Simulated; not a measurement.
# Electron bands of ScHO₂

ScHO₂ in the trigonal space group R3̄m; a = 3.178 Å and c = 13.405 Å. The plot shows bands taken from a PBEsol calculation by the program (a plane-wave cutoff of 420 eV and 9 × 9 × 9 k-points). Dots are the computed points. Zero is the top of the valence band.

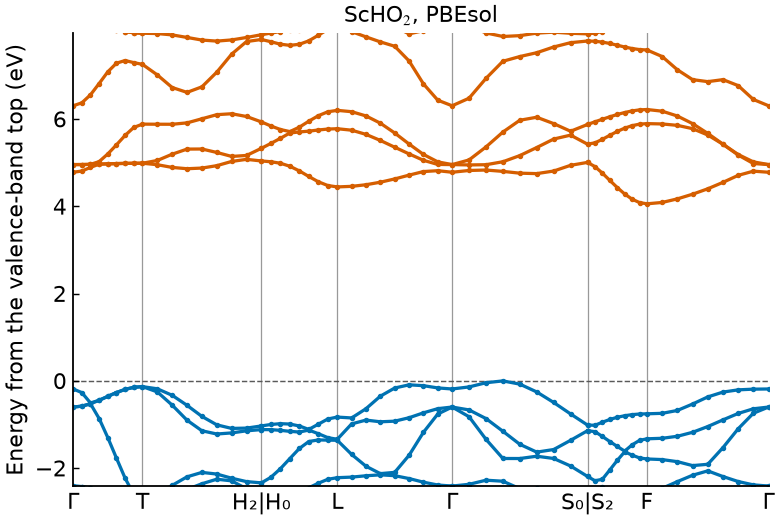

**Where on the path is the highest filled state?** Between Γ and S₀ (about 37 % of the way from Γ).

**Where does the lowest empty state lie?** At F.

**Is the gap on this path direct, and how large is it?** Indirect, 4.06 eV; the smallest vertical gap is 4.77 eV.

Gaps from PBEsol tend to fall short of measured ones, often by a third or more. Whether ScHO₂ takes this structure at room conditions isn't tested here.

What the underlying runs cost (PBEsol+D3(BJ), ScHO2, 4 atoms, k-mesh 9×9×9, cutoff 420 eV), all on 2 threads of Arm Neoverse V1, shared host:

| run | dense mesh | wall time |
| --- | --- | --- |
| cell relaxation | – | 4 s |
| SCF, dense-mesh levels and bands, from a saved state | 12×12×12 | 4.6 s |
